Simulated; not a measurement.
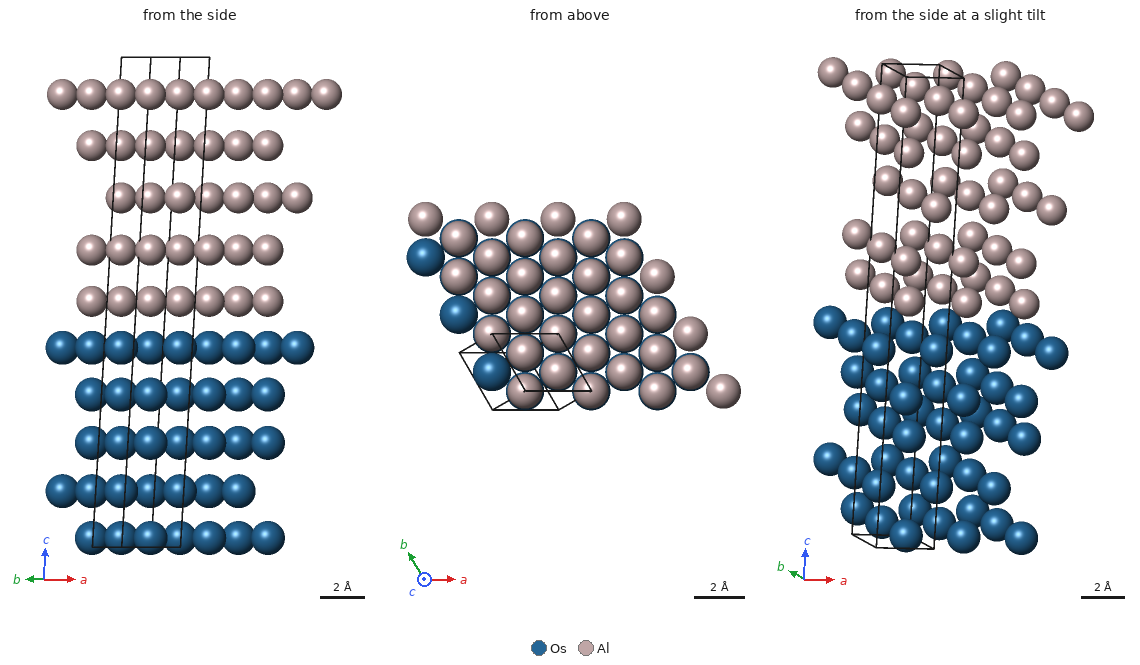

A spheres-only picture of a periodic stack of two materials, seen from the side, from above and from the side at a slight tilt; the box is the simulation cell in a reduced setting, and 3×3 cells are drawn in the plane (a layer on the cell's face shows at both ends).

Q: Name the layers and the planes on which they meet.

A: Os (1 1 1) (Fm-3m, 5 atoms) and Al (1 1 1) (Fm-3m, 5 atoms).

Q: Give the in-plane cell and the period of the stack.

A: The in-plane vectors are 2.70 and 2.70 Å long, those of Os, to which Al is strained; the stack repeats after 22.5 Å.

The atoms and the stacking vector were relaxed with DFT PBEsol, scalar-relativistic, plane waves, PAW, the in-plane cell held. The two parents, named as they started, are listed structures, not always the stable forms, and thin layers can change their stacking on relaxation.

Run time: the PBEsol cell relaxation behind this (10 atoms in its input) took 12 min of wall time on one thread (processor not recorded). The program was a development build.
